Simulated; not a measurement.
# WSe2 (P6_3/mmc): G0W0 on DFT+U starts

Aim: G0W0 for WSe2 (P6_3/mmc) as the U on W d of the start is raised.

Calculated with an electronic-structure code; G0W0 on a series of starts, plane waves, PAW.

The database entry behind the starting cell differs from later determinations by our own check (a about 0.2 % long), so it need not match the best structure at ambient conditions.

### 1. Starting point

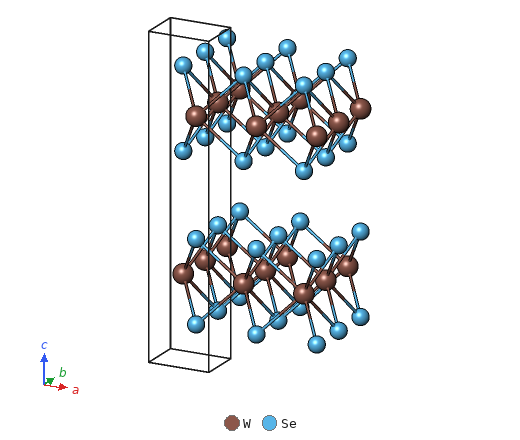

Start, viewed slightly off an axis; tungsten brown, selenium blue. 3×3×1 cells are drawn.

The cell and positions come from the Crystallography Open Database and are kept as given unless a step says otherwise. Spin-orbit coupling is left out unless a step names it.

### 2. Start PBE

G0W0 replaces the xc potential by the self-energy, built once from these orbitals. Only a window of levels is corrected, while the sums run over the empty bands that the input names. This step takes PAW set soft_1 files.

This step: G0W0 on PBE, plane waves, PAW; PAW set soft_1.

The input, input.yaml:

```yaml
crystal:
  lattice:
    - [3.29, 0.0, 0.0]
    - [-1.645, 2.8492235785, 0.0]
    - [0.0, 0.0, 12.97]
  atoms:
    - { symbol: W, position: [0.3333333333, 0.6666666667, 0.25] }
    - { symbol: W, position: [0.6666666667, 0.3333333333, 0.75] }
    - { symbol: Se, position: [0.3333333333, 0.6666666667, 0.621] }
    - { symbol: Se, position: [0.6666666667, 0.3333333333, 0.121] }
    - { symbol: Se, position: [0.3333333333, 0.6666666667, 0.879] }
    - { symbol: Se, position: [0.6666666667, 0.3333333333, 0.379] }
kpoints:
  mp_grid: { grid: [6, 6, 2] }
hamiltonian:
  xc: pbe
  pseudopotentials: { kind: paw, paw: { folder: soft_1 } }
scf:
  occupations: { method: fixed }
gw:
  n_empty_bands: 507
  ecut_chi: 150.0
  qp_bands: [v2, c2]
  qp_kpoints: band_edges
  screening: { model: contour_deformation }
```

The run is started by

```sh
dft run input.yaml --threads 3 --pin off --max-ram 92160MiB --backend cuda --events-out ev --progress --plain --runs-dir out --devices 1 --max-vram 13GiB
```

Numbers of over 12 decimals in the logs are rounded to 6 here.

What it wrote:

```text
GPUs: using 1 of 1 available (devices: 1).
Engine: dft, x86_64-unknown-linux-gnu
Pseudopotentials: kind: paw
Pseudopotential: W, paw, valence charge 14, recommended cutoff 420 eV (normal), soft_1/W.paw
Pseudopotential: Se, paw, valence charge 16, recommended cutoff 420 eV (normal), soft_1/Se.paw
Functional definition: PBE
  parameter kappa = 0.804
  parameter beta = 0.066725
  exchange = pbe_x(kappa = kappa, mu = beta*pi^2/3)
  correlation = pbe_c(beta = beta)
device memory: the entry about to start is reckoned to put 2.5 GiB on a device that reports 53.7 GiB free (of which the cap on the GPU budget leaves the run 13.0 GiB)
GPU FFT provider: cuFFT
GPU libraries: cuBLAS 13.8.2, cuFFT 12.4.0, cuSOLVER 12.3.4
Crystal: 6 atoms, lattice volume = 121.580 Å³
Basis set: ecut = 420 eV, 2419 PW (Γ)
Bands: 56, of which v1, the nominal top of the filled ones, is band 46 counted from 1 (45 counted from 0)
Symmetry: 24 space group operations
Space group: P63/mmc (ITA 194), of the structure as read, at distance tolerance 5.0e-5 Å
k-points: 14 of 72
Non-local potential: W, projectors of the file, l = 0: 3, l = 1: 2, l = 2: 2, l = 3: 1
Non-local potential: Se, projectors of the file, l = 0: 2, l = 1: 2, l = 2: 3, l = 3: 1
PAW form: soft (Blöchl's): semilocal exchange-correlation on the pseudo side does not see the compensation charge
PAW one-centre angular grid: W, 590 points (default); XC on 64 Gauss nodes
PAW one-centre angular grid: Se, 590 points (default); XC on 64 Gauss nodes
Initial density: superposition of atomic densities (chi_scale 0.1, normalization cell, long waves kept (reshape's long-wave potential 0.04 eV rms))
Initial wavefunctions: pseudopotential atomic-orbital guess
GPU buffer pool allocated for 51840 grid points (all kernels)
GPU transforms: local potential and band sums: pruned to the plane-wave sphere, on 24×24×90
Functional: x = pbe(κ = 0.804, μ = 0.219515), c = pbe(β = 0.066725)
SCF iter   1: F=—  HF=-42652.436899 eV  |F-HF|=—  |Δ(HF+E_count)|=         —  Δρ=3.59e-2  dr2=5.38e0  ethr=3.10e-3  ⟨swp⟩=4.9  Hψ=2428  notcnv=0  defer=76
preconditioner: auto → Resta (q_TF=auto, 2.604 Å⁻¹)  ε∞=6.1  [insulator: Δε(μ)=0.871 eV  Ē_g=8.975 eV  n_scr=40 (ndim 8)  ℏωp=20.2 eV  f_vac=0.022  ε∞_Penn≈6.1]
SCF iter   2: F=—  HF=-42651.661559 eV  |F-HF|=—  |Δ(HF+E_count)|=   7.75e-1  Δρ=2.24e-2  dr2=8.18e-1  ethr=3.10e-3  ⟨swp⟩=2.0  Hψ=1057  notcnv=0  defer=55
SCF iter   3: F=—  HF=-42651.480586 eV  |F-HF|=—  |Δ(HF+E_count)|=   1.81e-1  Δρ=8.63e-3  dr2=2.56e-1  ethr=8.89e-4  ⟨swp⟩=2.1  Hψ=995  notcnv=0  defer=93
SCF iter   4: F=—  HF=-42651.437594 eV  |F-HF|=—  |Δ(HF+E_count)|=   4.30e-2  Δρ=2.38e-3  dr2=9.22e-3  ethr=2.78e-4  ⟨swp⟩=2.0  Hψ=977  notcnv=0  defer=104
SCF iter   5: F=—  HF=-42651.438794 eV  |F-HF|=—  |Δ(HF+E_count)|=   1.20e-3  Δρ=1.03e-3  dr2=2.09e-3  ethr=1.00e-5  ⟨swp⟩=2.0  Hψ=1470  notcnv=0  defer=110
SCF iter   6: F=—  HF=-42651.439694 eV  |F-HF|=—  |Δ(HF+E_count)|=   9.00e-4  Δρ=4.11e-4  dr2=2.19e-4  ethr=2.27e-6  ⟨swp⟩=2.0  Hψ=1385  notcnv=0  defer=110
SCF iter   7: F=—  HF=-42651.440002 eV  |F-HF|=—  |Δ(HF+E_count)|=   3.08e-4  Δρ=9.44e-5  dr2=1.01e-5  ethr=2.38e-7  ⟨swp⟩=2.0  Hψ=1013  notcnv=0  defer=91
SCF iter   8: F=—  HF=-42651.440013 eV  |F-HF|=—  |Δ(HF+E_count)|=   1.16e-5  Δρ=3.20e-5  dr2=1.18e-6  ethr=1.10e-8  ⟨swp⟩=2.0  Hψ=1376  notcnv=0  defer=36
SCF iter   9: F=-42651.440017 eV  HF=-42651.440017 eV  |F-HF|=3.36e-8  |Δ(HF+E_count)|=   3.28e-6  Δρ=9.12e-6  dr2=6.79e-8  ethr=1.09e-10  ⟨swp⟩=9.3  Hψ=2922  notcnv=0
SCF 1 converged in 9 iterations: F = -42651.440017 eV  dr2 = 6.79e-8
[...]
device memory: the entry about to start is reckoned to put 3.2 GiB (of the 3.2 GiB reckoned in all, the device holds 0.1 GiB already) on a device that reports 53.6 GiB free (of which the cap on the GPU budget leaves the run 13.0 GiB)
NSCF: frozen V_eff on 14 k-points
[...]
device memory: the entry about to start is reckoned to put 5.2 GiB on a device that reports 53.0 GiB free (of which the cap on the GPU budget leaves the run 13.0 GiB)
NSCF: frozen V_eff on 14 k-points
G₀W₀ screening: q 1/14
[... further progress lines ...]
SCF converged after 9 iterations
Free energy (F): -42651.440017 eV
Harris-Foulkes:  -42651.440017 eV  (|F-HF|=3.36e-8)
Internal energy: -42651.440017 eV  (E = F + TS)
E sigma→0 (E₀):  -42651.440017 eV
Fermi energy:    12.576123 eV
--- Per-component energies (eV) ---
  E_band       = -1718.696041
  E_kinetic    = 1290.200577
  E_local      = -12213.743652  (includes V_loc(G=0)·N_el)
  E_nonlocal   = -1467.617860
  E_hartree    = 6287.609021
  E_xc         = -878.015504
  E_vxc        = -827.406295  (∫ρ·V_xc dr)
  E_paw        = -25675.025940  (= ΣΔE_a)
  E_vpaw       = -1075.345113  (= ΣTr[D̂ρ^β])
  E_aug_tail   = -0.001203  (compensation charges beyond the density's cutoff)
  E_ewald      = -9994.845457
  E_smearing   = -0.000000  (= −TS)
  E_closure    = 0.000000  (closes the sum)
  Σ components = -42651.440017   (vs F -42651.440017, Δ=0.00e0)
--- Band table (eV; the first three rows and the last of 14) ---
  k-point 0: bands = [... 42 lower, 11.0759, 11.4717, 11.5078, 12.5761, 15.2155, 15.2155, 15.2660, 15.2660, ... 6 higher]
  k-point 1: bands = [... 42 lower, 11.0483, 11.0483, 12.3595, 12.3595, 15.2210, 15.2210, 15.2210, 15.2210, ... 6 higher]
  k-point 2: bands = [... 42 lower, 10.7299, 11.4907, 11.5224, 11.9074, 14.2299, 14.7628, 14.8354, 14.9062, ... 6 higher]
  k-point 13: bands = [... 42 lower, 9.8412, 9.8412, 12.2385, 12.2385, 13.9043, 13.9043, 15.0087, 15.0087, ... 6 higher]
--- G₀W₀: contour deformation, 7 samples at zero and on the imaginary axis and 1 off it, 72 q-points, 507 empty bands' worth ---
  eigenvalues of the whole cell's RPA ε∞ on this k-mesh (on a slab, of 1 + 4πα/V) = 7.1213, 15.2997, 15.2997; static W/v taken at q = 0 is 0.068809
  bands read: the sum over 553 bands ends inside a degenerate multiplet in 7 slots, whose members it reads at an even weight; the widest, k=1: bands 553 to 554 (counted from 1) at 1/2 each
  gw.qp_kpoints: band_edges: 10 of 14 stored k-points solved, in 1 pass; an edge of the gap read off the rows below is read off those points alone
    valence top: of the k-points left out ik 7 came nearest to being solved in a further pass, in band 45 (counted from 1, as in the quasiparticle table): it holds the edge there only if its correction is more favourable than any solved in that band by at least 1.265 eV; those differ by 0.307 eV
    conduction bottom: of the k-points left out ik 4 came nearest to being solved in a further pass, in band 47 (counted from 1, as in the quasiparticle table): it holds the edge there only if its correction is more favourable than any solved in that band by at least 0.577 eV; those differ by 0.105 eV
    ik  band        ε_KS         Σx   Σc(E_QP)       V_xc       Z   E_QP_lin       E_QP  E_QP is
     0    45     11.5078   -18.1619     1.6235   -15.9522  0.7682    10.9156    10.9216  root
     0    46     12.5761   -19.3869     0.3720   -18.7638  0.7523    12.3243    12.3250  root
     0    47     15.2155   -13.8816    -4.1904   -18.2172  0.7556    15.3610    15.3606  root
     0    48     15.2155   -13.8816    -4.1904   -18.2172  0.7556    15.3610    15.3606  root
     1    45     12.3595   -19.0873     0.6123   -18.1698  0.7543    12.0531    12.0542  root
     1    46     12.3595   -19.0873     0.6123   -18.1698  0.7543    12.0531    12.0542  root
     1    47     15.2210   -13.8407    -4.1769   -18.1528  0.7546    15.3565    15.3562  root
     1    48     15.2210   -13.8407    -4.1769   -18.1528  0.7546    15.3565    15.3562  root
     2    45     11.5224   -18.2364     1.6066   -16.0617  0.7678    10.9489    10.9544  root
     2    46     11.9074   -19.0892     0.7493   -18.0617  0.7491    11.6282    11.6293  root
     2    47     14.2299   -13.3633    -3.9499   -17.3838  0.7589    14.3006    14.3005  root
     2    48     14.7628   -14.0308    -4.2863   -18.5026  0.7624    14.9490    14.9484  root
     3    45     11.8616   -19.0439     0.8587   -17.8789  0.7504    11.5538    11.5552  root
     3    46     11.8616   -19.0439     0.8587   -17.8789  0.7504    11.5538    11.5552  root
[...]
12    48     13.9042   -15.5658    -3.9633   -19.6828  0.7450    14.0583    14.0579  root
    13    45     12.2385   -18.3710     0.3720   -17.7201  0.7521    11.9587    11.9596  root
    13    46     12.2385   -18.3710     0.3720   -17.7201  0.7521    11.9587    11.9596  root
    13    47     13.9043   -15.5629    -3.9632   -19.6798  0.7450    14.0583    14.0579  root
    13    48     13.9043   -15.5629    -3.9632   -19.6798  0.7450    14.0583    14.0579  root
```

Wall time 49 s (1 × NVIDIA H100 80GB HBM3 (shared by 6 runs) with 3 threads of AMD EPYC 7R13 (Zen 3), shared host); peak memory 2.1 GiB; 81 s of CPU time.

The column dr2 measures how far the density is from self-consistency, as an energy; F and HF (Harris–Foulkes) agree once it is small.

Numbers from this step:

```
bands summed                                 : 553
RPA ε∞ on this mesh (eigenvalues)            : 7.121, 15.30, 15.30
plane waves in the screening matrix          : 523
q-points in the mesh                         : 72
G0W0 gap on the mesh                         : 1.276 eV
k of the valence top                         : 0, 0, 0
k of the conduction bottom                   : 0.1667, 0.1667, 0
starting gap on the mesh                     : 0.9759 eV
Z at the valence top                         : 0.7523
Z at the conduction bottom                   : 0.7640
least direct G0W0 gap on the computed points : 1.944 eV
```

The gap on the mesh goes from 0.98 eV to 1.28 eV, a correction of +0.30 eV. Between the two edge states, bare exchange in place of the xc potential would open the gap by 4.34 eV, and correlation takes back 4.04 eV.

### 3. Start PBE+U(W-d,2)

A Hubbard term shifts the chosen shell in the start, and with it the screening and the orbitals.

This step: G0W0 on PBE+U, plane waves, PAW; PAW set soft_1.

Edit input.yaml of step 2 so:

```diff
@@ -16,2 +16,5 @@
   xc: pbe
+  hubbard:
+    projectors: ortho-atomic
+    sites: [{ species: W, l: d, u_eff: 2.0 }]
   pseudopotentials: { kind: paw, paw: { folder: soft_1 } }
```

What it wrote:

```text
GPUs: using 1 of 1 available (devices: 1).
[...]
GPU FFT provider: cuFFT
GPU libraries: cuBLAS 13.8.2, cuFFT 12.4.0, cuSOLVER 12.3.4
Crystal: 6 atoms, lattice volume = 121.580 Å³
Basis set: ecut = 420 eV, 2419 PW (Γ)
Bands: 56, of which v1, the nominal top of the filled ones, is band 46 counted from 1 (45 counted from 0)
Symmetry: 24 space group operations
[...]
k-points: 14 of 72
[...]
GPU buffer pool allocated for 51840 grid points (all kernels)
[...]
SCF iter   1: F=—  HF=-42647.037591 eV  |F-HF|=—  |Δ(HF+E_count)|=         —  Δρ=3.43e-2  dr2=4.03e0  ethr=3.10e-3  ⟨swp⟩=4.9  Hψ=2422  notcnv=0  defer=80
[...]
SCF iter   9: F=-42646.464799 eV  HF=-42646.464799 eV  |F-HF|=1.25e-7  |Δ(HF+E_count)|=   3.29e-6  Δρ=8.79e-6  dr2=7.52e-8  ethr=1.09e-10  ⟨swp⟩=9.4  Hψ=2981  notcnv=0
SCF 1 converged in 9 iterations: F = -42646.464799 eV  dr2 = 7.52e-8
[...]
Occupation matrices written to <dir>
[...]
0    45     11.5101   -18.1677     1.6303   -15.9519  0.7676    10.9183    10.9246  root
     0    46     12.4965   -19.4639     0.4220   -18.8506  0.7519    12.3049    12.3053  root
     0    47     15.2451   -13.8763    -4.2101   -18.2096  0.7548    15.3686    15.3683  root
     0    48     15.2451   -13.8763    -4.2101   -18.2096  0.7548    15.3686    15.3683  root
     1    45     12.2901   -19.1562     0.6613   -18.2396  0.7540    12.0340    12.0349  root
     1    46     12.2901   -19.1562     0.6613   -18.2396  0.7540    12.0340    12.0349  root
     1    47     15.2458   -13.8433    -4.1908   -18.1487  0.7532    15.3607    15.3604  root
     1    48     15.2458   -13.8433    -4.1908   -18.1487  0.7532    15.3607    15.3604  root
[...]
13    45     12.2083   -18.3594     0.3484   -17.7540  0.7517    11.9504    11.9512  root
    13    46     12.2083   -18.3594     0.3484   -17.7540  0.7517    11.9504    11.9512  root
    13    47     13.8020   -15.6538    -3.9145   -19.7969  0.7452    14.0314    14.0306  root
    13    48     13.8020   -15.6538    -3.9145   -19.7969  0.7452    14.0314    14.0306  root
[key lines of the parts left out:]
SCF converged after 9 iterations
Free energy (F): -42646.464799 eV
Fermi energy:    12.496540 eV
```

Run time: 50 s. Hardware: 1 × NVIDIA H100 80GB HBM3 (shared by 6 runs) with 3 threads; peak memory 2.1 GiB; 77 s of CPU time.

This step gave:

```
bands summed                                 : 553
RPA ε∞ on this mesh (eigenvalues)            : 7.149, 15.51, 15.51
plane waves in the screening matrix          : 523
q-points in the mesh                         : 72
G0W0 gap on the mesh                         : 1.286 eV
k of the valence top                         : 0, 0, 0
k of the conduction bottom                   : 0.1667, 0.1667, 0
starting gap on the mesh                     : 1.025 eV
Z at the valence top                         : 0.7519
Z at the conduction bottom                   : 0.7637
least direct G0W0 gap on the computed points : 1.926 eV
```

Against the run with 6×6×2 mesh, 507 empty bands, screening to 150 eV, PAW set soft_1 files on PBE, the gap moves by +0.010 eV, while the start moved by +0.05 eV.

### 4. Start PBE+U(W-d,4)

Edit input.yaml of step 3 so:

```diff
@@ -18,3 +18,3 @@
     projectors: ortho-atomic
-    sites: [{ species: W, l: d, u_eff: 2.0 }]
+    sites: [{ species: W, l: d, u_eff: 4.0 }]
   pseudopotentials: { kind: paw, paw: { folder: soft_1 } }
```

What it wrote:

```text
GPUs: using 1 of 1 available (devices: 1).
[...]
GPU FFT provider: cuFFT
GPU libraries: cuBLAS 13.8.2, cuFFT 12.4.0, cuSOLVER 12.3.4
Crystal: 6 atoms, lattice volume = 121.580 Å³
Basis set: ecut = 420 eV, 2419 PW (Γ)
Bands: 56, of which v1, the nominal top of the filled ones, is band 46 counted from 1 (45 counted from 0)
Symmetry: 24 space group operations
[...]
k-points: 14 of 72
[...]
1    48     15.2775   -13.8518    -4.2078   -18.1469  0.7498    15.3650    15.3647  root
[...]
13    45     12.1783   -18.3248     0.3062   -17.7815  0.7506    11.9404    11.9412  root
    13    46     12.1783   -18.3248     0.3062   -17.7815  0.7506    11.9404    11.9412  root
    13    47     13.6509   -15.7939    -3.8336   -19.9637  0.7450    13.9891    13.9871  root
    13    48     13.6509   -15.7939    -3.8336   -19.9637  0.7450    13.9891    13.9871  root
[key lines of the parts left out:]
SCF converged after 10 iterations
Free energy (F): -42641.498558 eV
Fermi energy:    12.382469 eV
```

The job ended after 58 s (1 × NVIDIA H100 80GB HBM3 (shared by 6 runs) with 3 threads; peak memory 2.1 GiB).

Numbers from this step:

```
bands summed                                 : 553
RPA ε∞ on this mesh (eigenvalues)            : 7.194, 16.05, 16.05
plane waves in the screening matrix          : 523
G0W0 gap on the mesh                         : 1.299 eV
k of the valence top                         : 0, 0, 0
k of the conduction bottom                   : 0.1667, 0.1667, 0
starting gap on the mesh                     : 1.104 eV
least direct G0W0 gap on the computed points : 1.893 eV
```

Against the run with 6×6×2 mesh, 507 empty bands, screening to 150 eV, PAW set soft_1 files on PBE+U(W-d,2), the gap moves by +0.013 eV, while the start moved by +0.08 eV.

### 5. The series

All with 6×6×2 mesh, 507 empty bands, screening to 150 eV, PAW set soft_1 files. Times are wall times on 1 × NVIDIA H100 80GB HBM3 (shared by 6 runs) with 3 threads of AMD EPYC 7R13 (Zen 3), shared host, good to a factor of about two.

| U on W d (eV) | starting gap (eV) | G0W0 gap (eV) | shift (eV) | mean RPA ε∞ | time |
| --- | --- | --- | --- | --- | --- |
| 0 | 0.98 | 1.28 | +0.30 | 12.57 | 49 s |
| 2 | 1.03 | 1.29 | +0.26 | 12.72 | 50 s |
| 4 | 1.10 | 1.30 | +0.19 | 13.10 | 58 s |

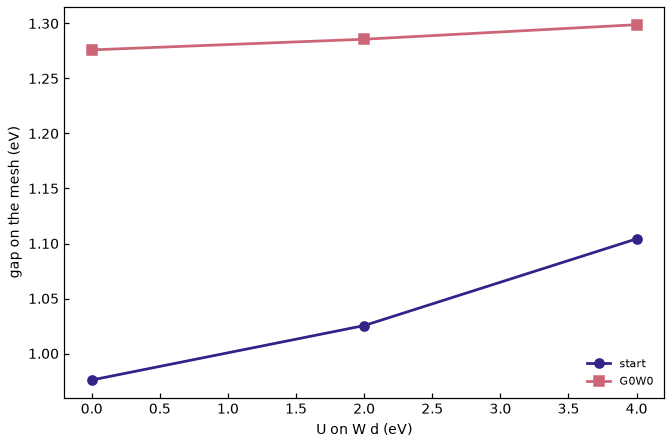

Starting and G0W0 gaps against the U on W d.

### 6. Results

* PBE: start 0.98 eV, G0W0 1.28 eV
* PBE+U(W-d,2): start 1.03 eV, G0W0 1.29 eV
* PBE+U(W-d,4): start 1.10 eV, G0W0 1.30 eV
* known limits: not at the basis limit; no spin-orbit coupling; coarse k mesh

In words: From 0 to 4 eV the starting gap changes by +0.13 eV and the G0W0 gap by +0.02 eV, while the mean ε∞ goes from 12.57 to 13.10. The correction stays positive over the whole series, so no start here reproduces itself. Bands and cutoff are finite, so the gap is not at the basis limit. The miss can reach some tenths of an eV and take either sign; the mesh is an error of its own. The 6×6×2 mesh is coarse for this cell (its supercell is 20 Å along the shortest edge). The RPA ε∞ on it, from the PBE start, is 7.12 and 15.30; such meshes misread the long-range screening, most where the gap is narrow. The many-body steps are scalar-relativistic: spin-orbit coupling is not in them.

[Paths, hosts, dates, memory and timing lines, banners, echoed tables and standing remarks are left out of the program output.]

[Logs are printed without paths, hosts, clocks, repeated set-up lines and the standing remarks that a program may print on its own settings, such as how far it seeks lower states.]

[Runs of the session that timed out or met a known fault of the program may be left out.]

[Cells called generated may have been cut or substituted from an entry of the Crystallography Open Database or the Materials Project.]

[Hosts, paths, dates, database ids (printed as entryN), source tags and the programs' standing remarks are cut or masked in the printed files.]
